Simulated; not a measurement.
## Single-point calculation of FeO

System: FeO (Fm-3m, 2 atoms in the cell).
Method: DFT LDA+U, scalar-relativistic, plane waves, PAW, Ueff = 2 eV on Fe d, spin-polarised.

The structure derives from an entry of the Crystallography Open Database. It belongs to a series of runs on one base structure; here: coarse mesh, to find the state of the open shells. Figures and captions count atoms from 1; the log counts them from 0 in places.

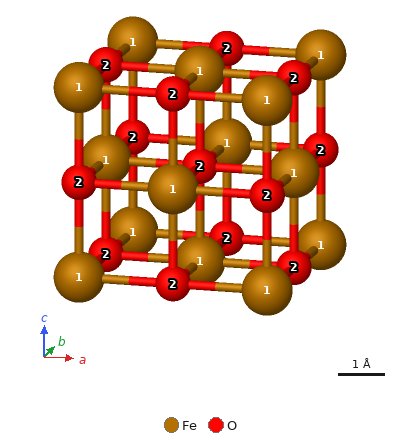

Fig. 1: The structure (ball-and-stick view of the cell 4 times as large as that of the calculation, set on its symmetry axes, seen slightly off an axis; atoms are numbered from 1 in the order of the input). An atom can appear more than once, as a periodic image.

Summary:

| quantity | value |
| --- | --- |
| outcome | converged |
| space group (tolerance 0.01 Å) | Fm-3m (225) |
| electrons treated | 22 |
| free energy | −4973.2377 eV |
| Fermi energy | 14.115 eV |
| gap on the k-point mesh | none (metallic) |
| net moment of the cell | 4.00 μB |
| integrated absolute moment | 4.00 μB |
| pressure | −10.21 GPa |
| largest force (length of the vector) | under 0.001 eV/Å |
| hardware | 4 threads of Intel Xeon @ 2.50GHz (Skylake/Cascade Lake), 189 GiB of memory available, shared host |
| wall time | 19 s (CPU time 42 s) |
| peak memory | 0.4 GiB |

Notes:

The cell is under a tension of 10.2 GPa at this level, so it is not at its equilibrium volume.

The input:
```yaml
crystal:
  lattice:
    - [0.0, 2.1554001622, 2.1554001622]
    - [2.1554001622, 0.0, 2.1554001622]
    - [2.1554001622, 2.1554001622, 0.0]
  atoms:
    - { symbol: Fe, position: [0.0, 0.0, 0.0], spin: 4.0 }
    - { symbol: O, position: [0.5, 0.5, 0.5] }
basis:
  ecutwfc: 420
  ecutrho_ratio: 4
kpoints:
  mp_grid: { grid: [6, 6, 6] }
hamiltonian:
  xc: lda
  hubbard: { sites: [{ species: Fe, l: d, u_eff: 2.0 }] }
scf:
  occupations: { method: gaussian, width: 0.05 }
output:
  forces: true
  stress: true
  eigenvalues: true
  populations: true
  hubbard: { sites: [{ species: Fe, l: d }] }
magnetization:
  spin_polarized: true
```

Launched with:
```bash
dft run input.yaml --threads 4 --pin off --max-ram 9216MiB --backend cpu --events-out ev --progress --plain --runs-dir out
```

Log:
```
Fe: projections on atomic orbitals take those of the free atom [Ne] 3s2 3p6 3d6 4s2, of charge +0.00 (hamiltonian.pseudopotentials.projection_atoms); the dataset's partial waves leave at most 1.1e-6 of an orbital's norm unspanned inside its sphere
O: projections on atomic orbitals take those of the free atom [He] 2s2 2p4, of charge +0.00 (hamiltonian.pseudopotentials.projection_atoms); the dataset's partial waves leave at most 1.9e-8 of an orbital's norm unspanned inside its sphere
Engine: dft, x86_64-unknown-linux-gnu
Pseudopotentials: kind: paw
Pseudopotential: Fe, paw, valence charge 16, recommended cutoff 420 eV (normal), Fe.paw
Pseudopotential: O, paw, valence charge 6, recommended cutoff 420 eV (normal), O.paw
Functional definition: SPW92
  exchange = slater_x
  correlation = pw_c
Crystal: 2 atoms, lattice volume = 20.027 Å³
Basis set: ecut = 420 eV, 387 PW (Γ)
Bands: 17, of which v1, the nominal top of the filled ones, is band 11 counted from 1 (10 counted from 0)
Symmetry: 48 space group operations
Space group: Fm-3m (ITA 225), of the structure as read, at distance tolerance 2.7e-5 Å
Magnetic group: BNS 225.116 (UNI 1618), of the structure as read, at distance tolerance 2.7e-5 Å
k-points: 16 of 216
Non-local potential: Fe, projectors of the file, l = 0: 3, l = 1: 2, l = 2: 3, l = 3: 1
Non-local potential: O, projectors of the file, l = 0: 2, l = 1: 2, l = 2: 1
PAW form: soft (Blöchl's): semilocal exchange-correlation on the pseudo side does not see the compensation charge
PAW frozen core: Fe, regenerated for the run's functional, and the local potential with it (the file was generated under x = pbe(κ = 0.804, μ = 0.2195149727645171), c = pbe(β = 0.06672455060314922))
PAW frozen core: O, regenerated for the run's functional, and the local potential with it (the file was generated under x = pbe(κ = 0.804, μ = 0.2195149727645171), c = pbe(β = 0.06672455060314922))
PAW one-centre angular grid: Fe, 590 points (default); XC on 64 Gauss nodes
PAW one-centre angular grid: O, 110 points (default); XC on 64 Gauss nodes
Initial density: superposition of atomic densities (chi_scale 0.1, normalization cell, long waves kept (reshape's long-wave potential 0.00 eV rms))
Starting moments: Σ|m| = 4 μB on 1 of 2 sites
Initial wavefunctions: pseudopotential atomic-orbital guess
Functional: x = slater, c = lda
SCF iter   1: F=—  HF=-4974.092767 eV  |F-HF|=—  |Δ(HF+E_count)|=         —  Δρ=1.73e-1 (↑6.41e-2 ↓1.73e-1)  dr2=9.84e0  dr2_m=6.23e-1  M=3.444 μB ∫|m|=3.444 μB  β_m=0.30  ethr=3.10e-3  ⟨swp⟩=4.2  Hψ=2259  notcnv=0
preconditioner: auto → none  [metal: Δε(μ)=0.046 eV  Ē_g=13.759 eV  σ=0.050 eV  W_gap=0.46  n_scr=8 (ndim 8)  ℏωp=31.0 eV  f_vac=0.000  D(μ)=2.93/eV (n_scr^D=58)  sad-step TF]
SCF iter   2: F=—  HF=-4972.984737 eV  |F-HF|=—  |Δ(HF+E_count)|=    1.11e0  Δρ=3.79e-2 (↑3.79e-2 ↓2.92e-2)  dr2=1.97e-1  dr2_m=1.24e-1  M=4.001 μB ∫|m|=4.001 μB  β_m=1.00  ethr=3.10e-3  ⟨swp⟩=3.0  Hψ=1368  notcnv=0  defer=38
SCF iter   3: F=—  HF=-4973.027536 eV  |F-HF|=—  |Δ(HF+E_count)|=   4.28e-2  Δρ=1.65e-2 (↑1.65e-2 ↓1.28e-2)  dr2=5.38e-2  dr2_m=3.44e-3  M=4.009 μB ∫|m|=4.011 μB  β_m=1.00  ethr=8.94e-4  ⟨swp⟩=2.5  Hψ=1012  notcnv=0  defer=44
SCF iter   4: F=—  HF=-4973.106882 eV  |F-HF|=—  |Δ(HF+E_count)|=   7.93e-2  Δρ=7.00e-3 (↑7.00e-3 ↓6.26e-3)  dr2=7.89e-3  dr2_m=3.20e-4  M=4.009 μB ∫|m|=4.013 μB  β_m=0.30  ethr=2.45e-4  ⟨swp⟩=2.2  Hψ=868  notcnv=0  defer=44
Mixer restart at iter 4: flushing history
spin-set hold released at iteration 4 (site moments contracting): the magnetisation degrees of freedom join the quasi-Newton model from the next iteration; the mixer history was flushed
SCF iter   5: F=—  HF=-4973.146216 eV  |F-HF|=—  |Δ(HF+E_count)|=   3.93e-2  Δρ=4.89e-3 (↑4.89e-3 ↓4.73e-3)  dr2=3.99e-3  dr2_m=2.75e-4  M=4.009 μB ∫|m|=4.014 μB  β_m=0.65  ethr=3.58e-5  ⟨swp⟩=2.0  Hψ=718  notcnv=0  defer=44
SCF iter   6: F=—  HF=-4973.195257 eV  |F-HF|=—  |Δ(HF+E_count)|=   4.90e-2  Δρ=8.01e-3 (↑5.65e-3 ↓8.01e-3)  dr2=3.14e-2  dr2_m=3.12e-4  M=4.005 μB ∫|m|=4.010 μB  β_m=0.47  ethr=1.81e-5  ⟨swp⟩=2.1  Hψ=1007  notcnv=0  defer=44
SCF iter   7: F=—  HF=-4973.188411 eV  |F-HF|=—  |Δ(HF+E_count)|=   6.85e-3  Δρ=1.26e-3 (↑6.16e-4 ↓1.26e-3)  dr2=6.14e-4  dr2_m=2.81e-5  M=4.009 μB ∫|m|=4.015 μB  β_m=0.56  ethr=1.81e-5  ⟨swp⟩=2.0  Hψ=1135  notcnv=0  defer=47
SCF iter   8: F=—  HF=-4973.188311 eV  |F-HF|=—  |Δ(HF+E_count)|=   9.94e-5  Δρ=4.12e-4 (↑4.12e-4 ↓2.10e-4)  dr2=3.41e-5  dr2_m=5.70e-6  M=4.009 μB ∫|m|=4.015 μB  β_m=0.51  ethr=2.79e-6  ⟨swp⟩=1.9  Hψ=606  notcnv=0  defer=47
SCF iter   9: F=—  HF=-4973.188294 eV  |F-HF|=—  |Δ(HF+E_count)|=   1.69e-5  Δρ=6.06e-5 (↑5.65e-5 ↓6.06e-5)  dr2=6.74e-8  dr2_m=5.77e-7  M=4.009 μB ∫|m|=4.015 μB  β_m=0.71  ethr=4.55e-10  ⟨swp⟩=6.4  Hψ=3139  notcnv=0
iter 10 did not close the SCF: its close was put off for a magnetic moment that had not settled (scf_convergence_deferred on its scf_iter line)
SCF iter  10: F=-4973.188295 eV  HF=-4973.188295 eV  |F-HF|=2.59e-8  |Δ(HF+E_count)|=   2.12e-7  Δρ=3.13e-5 (↑3.13e-5 ↓1.25e-5)  dr2=5.87e-8  dr2_m=8.30e-8  M=4.009 μB ∫|m|=4.015 μB  β_m=0.85  ethr=3.06e-10  ⟨swp⟩=3.7  Hψ=1580  notcnv=0
SCF iter  11: F=-4973.188295 eV  HF=-4973.188295 eV  |F-HF|=4.96e-10  |Δ(HF+E_count)|=   1.12e-8  Δρ=2.17e-6 (↑2.01e-6 ↓2.17e-6)  dr2=9.29e-10  dr2_m=5.31e-10  M=4.009 μB ∫|m|=4.015 μB  ethr=2.67e-10  ⟨swp⟩=2.4  Hψ=1794  notcnv=0
SCF 1 converged in 11 iterations: F = -4973.188295 eV  dr2 = 9.29e-10
  greatest PAW one-centre occupation: 1.006 electrons in one spin orbital (limit 2), on the Fe atom at site 0 (counted from 0), in its partial waves of l = 1
Symmetry: 12 space group operations
k-points: 32 of 216
Initial density: read from a saved state, or passed on in memory by an earlier SCF of this step, an earlier step, the calling program or the single point that the run made first
Starting moments: Σ|m| = 4 μB on 1 of 2 sites; this step starts from the density that it was given
SCF iter   1: F=—  HF=-4973.236606 eV  |F-HF|=—  |Δ(HF+E_count)|=         —  Δρ=7.55e-2 (↑3.58e-4 ↓7.55e-2)  dr2=2.64e-1  dr2_m=2.62e-1  M=4.000 μB ∫|m|=4.005 μB  ethr=4.55e-6  ⟨swp⟩=1.1  Hψ=7384  notcnv=0
preconditioner: auto → none  [insulator: Δε(μ)=0.405 eV  Ē_g=13.919 eV  σ=0.050 eV  W_gap=1.00  n_scr=8 (ndim 8)  ℏωp=31.0 eV  f_vac=0.000  D(μ)=0.00/eV (n_scr^D=0)  ε∞_Penn≈6.0]
SCF iter   2: F=—  HF=-4973.239268 eV  |F-HF|=—  |Δ(HF+E_count)|=         —  Δρ=4.02e-3 (↑3.30e-3 ↓4.02e-3)  dr2=2.92e-3  dr2_m=1.05e-4  M=4.000 μB ∫|m|=4.004 μB  ethr=4.55e-6  ⟨swp⟩=1.5  Hψ=6263  notcnv=0
SCF iter   3: F=—  HF=-4973.237665 eV  |F-HF|=—  |Δ(HF+E_count)|=   1.60e-3  Δρ=2.34e-4 (↑1.95e-4 ↓2.34e-4)  dr2=2.39e-5  dr2_m=3.93e-7  M=4.000 μB ∫|m|=4.004 μB  ethr=4.55e-6  ⟨swp⟩=1.0  Hψ=3140  notcnv=0
SCF iter   4: F=—  HF=-4973.237658 eV  |F-HF|=—  |Δ(HF+E_count)|=   6.79e-6  Δρ=1.40e-5 (↑1.40e-5 ↓1.07e-5)  dr2=4.22e-8  dr2_m=5.83e-9  M=4.000 μB ∫|m|=4.004 μB  ethr=4.55e-10  ⟨swp⟩=2.1  Hψ=3129  notcnv=0
SCF iter   5: F=-4973.237658 eV  HF=-4973.237658 eV  |F-HF|=5.37e-11  |Δ(HF+E_count)|=   1.51e-8  Δρ=5.55e-7 (↑5.55e-7 ↓4.67e-7)  dr2=8.12e-11  dr2_m=1.02e-11  M=4.000 μB ∫|m|=4.004 μB  ethr=1.92e-10  ⟨swp⟩=1.0  Hψ=2447  notcnv=0
SCF iter   6: F=-4973.237658 eV  HF=-4973.237658 eV  |F-HF|=4.73e-11  |Δ(HF+E_count)|=  9.09e-12  Δρ=5.23e-7 (↑5.23e-7 ↓4.48e-7)  dr2=7.20e-11  dr2_m=9.11e-12  M=4.000 μB ∫|m|=4.004 μB  ethr=1.00e-12  ⟨swp⟩=1.0  Hψ=3175  notcnv=0
SCF 2 converged in 6 iterations: F = -4973.237658 eV  dr2 = 7.20e-11
Symmetry: 8 space group operations
k-points: 46 of 216
SCF iter   1: F=—  HF=-4973.180669 eV  |F-HF|=—  |Δ(HF+E_count)|=         —  Δρ=7.51e-2 (↑3.58e-4 ↓7.51e-2)  dr2=2.65e-1  dr2_m=2.59e-1  M=4.000 μB ∫|m|=4.001 μB  ethr=4.55e-6  ⟨swp⟩=1.1  Hψ=10664  notcnv=0
preconditioner: auto → none  [metal: Δε(μ)=0.019 eV  Ē_g=13.912 eV  σ=0.050 eV  W_gap=0.21  n_scr=8 (ndim 8)  ℏωp=31.0 eV  f_vac=0.000  D(μ)=0.74/eV (n_scr^D=8)]
SCF iter   2: F=—  HF=-4973.212133 eV  |F-HF|=—  |Δ(HF+E_count)|=         —  Δρ=4.23e-3 (↑3.10e-3 ↓4.23e-3)  dr2=4.50e-3  dr2_m=2.44e-4  M=4.000 μB ∫|m|=4.003 μB  ethr=4.55e-6  ⟨swp⟩=1.0  Hψ=8497  notcnv=0
SCF iter   3: F=—  HF=-4973.210628 eV  |F-HF|=—  |Δ(HF+E_count)|=   1.51e-3  Δρ=2.15e-4 (↑2.02e-4 ↓2.15e-4)  dr2=8.26e-6  dr2_m=1.97e-6  M=4.000 μB ∫|m|=4.003 μB  ethr=4.55e-6  ⟨swp⟩=1.0  Hψ=4408  notcnv=0
SCF iter   4: F=—  HF=-4973.210629 eV  |F-HF|=—  |Δ(HF+E_count)|=   1.16e-6  Δρ=1.50e-5 (↑1.50e-5 ↓1.15e-5)  dr2=4.59e-8  dr2_m=5.53e-9  M=4.000 μB ∫|m|=4.003 μB  ethr=4.55e-10  ⟨swp⟩=1.1  Hψ=4543  notcnv=0
SCF iter   5: F=-4973.210629 eV  HF=-4973.210629 eV  |F-HF|=1.50e-9  |Δ(HF+E_count)|=   1.58e-8  Δρ=2.35e-6 (↑2.35e-6 ↓1.03e-6)  dr2=1.04e-9  dr2_m=1.09e-10  M=4.000 μB ∫|m|=4.003 μB  ethr=2.09e-10  ⟨swp⟩=1.0  Hψ=4019  notcnv=0
SCF iter   6: F=-4973.210629 eV  HF=-4973.210629 eV  |F-HF|=1.50e-9  |Δ(HF+E_count)|=  5.46e-12  Δρ=2.36e-6 (↑2.36e-6 ↓1.04e-6)  dr2=1.04e-9  dr2_m=1.10e-10  M=4.000 μB ∫|m|=4.003 μB  ethr=4.71e-12  ⟨swp⟩=1.0  Hψ=4604  notcnv=0
SCF 3 converged in 6 iterations: F = -4973.210629 eV  dr2 = 1.04e-9
iter 1 solved again at ethr=4.02e-9 eV; its pass at ethr=3.10e-3 eV (dr2=8.83e-7 eV) is discarded
SCF iter   1: F=—  HF=-4973.237658 eV  |F-HF|=—  |Δ(HF+E_count)|=         —  Δρ=5.25e-7 (↑5.25e-7 ↓4.74e-7)  dr2=6.46e-11  dr2_m=1.22e-11  M=4.000 μB ∫|m|=4.004 μB  β_m=0.30  ethr=4.02e-9  ⟨swp⟩=3.0  Hψ=7885  notcnv=0
preconditioner: auto → none  [insulator: Δε(μ)=0.174 eV  Ē_g=13.849 eV  σ=0.050 eV  W_gap=0.87  n_scr=8 (ndim 8)  ℏωp=31.0 eV  f_vac=0.000  D(μ)=0.23/eV (n_scr^D=0)  ε∞_Penn≈6.0]
SCF iter   2: F=-4973.237658 eV  HF=-4973.237658 eV  |F-HF|=7.28e-12  |Δ(HF+E_count)|=  4.11e-10  Δρ=2.90e-7 (↑2.85e-7 ↓2.90e-7)  dr2=1.68e-11  dr2_m=4.40e-12  M=4.000 μB ∫|m|=4.004 μB  ethr=1.00e-12  ⟨swp⟩=5.0  Hψ=3472  notcnv=0
SCF 4 converged in 2 iterations: F = -4973.237658 eV  dr2 = 1.68e-11
SCF converged after 2 iterations
Magnetization: 4.0000 μB (13.0000 up, 9.0000 down)
Absolute magnetization: 4.0041 μB (∫|ρ↑−ρ↓|, with the PAW one-centre terms)
Spin contamination: 0.0080 ħ² per cell (⟨S²⟩ above its minimum at these occupations)
Per-site moments (μB) at R_I (Å): [(3.44392880152687, 0.8891025669075), (0.2847021725473602, 0.8891025669075)]
Free energy (F): -4973.237658 eV
Harris-Foulkes:  -4973.237658 eV  (|F-HF|=7.28e-12)
Internal energy: -4973.237376 eV  (E = F + TS)
E sigma→0 (E₀):  -4973.237517 eV
Entropy (-TS):   -0.000282 eV (-0.141 meV/atom)
Fermi energy:    14.115274 eV
--- Per-component energies (eV) ---
  E_band       = -275.721273
  E_kinetic    = 513.997635
  E_local      = -2601.559060  (includes V_loc(G=0)·N_el)
  E_nonlocal   = 285.150956
  E_hartree    = 1056.403586
  E_xc         = -185.567339
  E_vxc        = -239.531328  (∫ρ·V_xc dr)
  E_hubbard    = 0.617651  (on-site DFT+U / exact-exchange correction)
  E_vhub       = -5.106101  (the Hubbard potential's part of the band-sum identity)
  E_paw        = -1457.326261  (= ΣΔE_a)
  E_vpaw       = -341.484053  (= ΣTr[D̂ρ^β])
  E_aug_tail   = 0.003416  (compensation charges beyond the density's cutoff)
  E_ewald      = -2585.456418
  E_core_change = 0.498457  (= ΣΔE_core)
  E_smearing   = -0.000282  (= −TS)
  E_closure    = -0.000000  (closes the sum)
  Σ components = -4973.237658   (vs F -4973.237658, Δ=0.00e0)
--- Forces (eV/Å), atoms counted from 1 ---
  atom   1  Fe     0.00000000     0.00000000    -0.00000000
  atom   2  O      0.00000000    -0.00000000     0.00000000
  max |Σ_I F_I| component: 4.63e-29 eV/Å
--- Stress (GPa, compression-positive) ---
      -10.213632      -1.306186      -1.306186
       -1.306186     -10.213632      -1.306186
       -1.306186      -1.306186     -10.213632
  P = ⅓ Tr σ = -10.2136 GPa (-102.136 kbar)
--- Band table (eV; the first three rows and the last of 64) ---
  k-point 0 ↑: bands = ["-74.9005", "-41.6848", "-41.6848", "-40.5294", "-6.2193", "8.9527", "8.9527", "9.6816", "9.6816", "10.0421", "10.4498", "10.4589", "10.4589", "14.2492", "29.2176", "30.8894", "30.8894"]
  k-point 1 ↑: bands = ["-74.8991", "-41.6972", "-41.6866", "-40.5326", "-5.9385", "7.9663", "8.4884", "8.5052", "9.1424", "9.9879", "10.3159", "11.7464", "11.7597", "15.8078", "26.2354", "29.7518", "30.0987"]
  k-point 2 ↑: bands = ["-74.8965", "-41.7218", "-41.6902", "-40.5390", "-5.3110", "6.0058", "7.4197", "7.4783", "9.5393", "10.3169", "10.7573", "13.0441", "13.0669", "17.6788", "23.3157", "27.3605", "27.6857"]
  k-point 31 ↓: bands = ["-70.8649", "-37.5816", "-37.5816", "-37.0876", "-4.4151", "6.0262", "9.1903", "9.1903", "14.2870", "15.3072", "15.3072", "17.3570", "17.3570", "18.8092", "23.5659", "27.4068", "27.4068"]
Occupation matrices written to [file]
--- Löwdin populations: 2 sites ---
  site symbol       q [e]    m [muB]
     0     Fe     14.8723     3.6199
     1      O      6.9988     0.3797
  spilling = 0.005859 (of n_electrons = 22.000000)
--- Occupation matrices: 1 shell (run DFT+U table (all-electron-ortho-atomic); ε = 2.39e-5) ---
  Fe0 d_3D: site group Oh (m-3m)
  Fe0 d_3D up     Tr n = 4.9854  λ = 0.995 0.995 0.998 0.999 0.999  [2× z2 0.50 (Eg 1.00) Eg(1.00) | xz 0.33 (T2g 1.00) T2g(1.00) | 2× xz 0.33 (T2g 1.00) T2g(1.00)]
  Fe0 d_3D dn     Tr n = 1.3560  λ = 0.119 0.119 0.146 0.146 0.826  [2× xz 0.26 (T2g 0.77) T2g(0.77) | 2× z2 0.38 (Eg 0.77) Eg(0.77) | xz 0.33 (T2g 1.00) T2g(1.00)]
  Tr n, λ and their labels are of the run-group-symmetrised matrices; stabiliser: 12 of 96 elements of G0×{1,Θ} (closed), max defect 2.6e-15 at τ = 5.1e-6
```

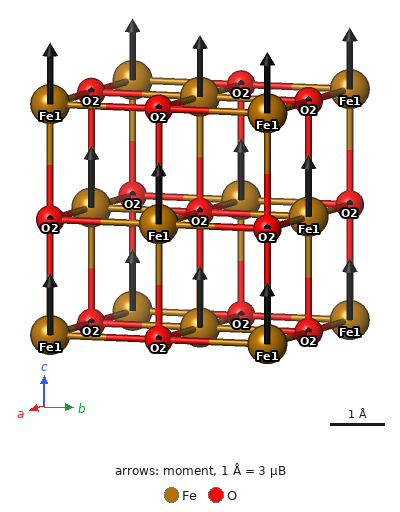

Fig. 2: Magnetic moments of the sites as black arrows (ball-and-stick view of the cell 4 times as large as that of the calculation, set on its symmetry axes, seen slightly off an axis; atoms are numbered from 1 in the order of the input); small moments hardly show. The run is collinear, so the axis drawn is arbitrary. Site moments: Fe1 (3.44 μB); O2 (0.28 μB). They are counted near the atoms and needn't add up to the moment of the cell.
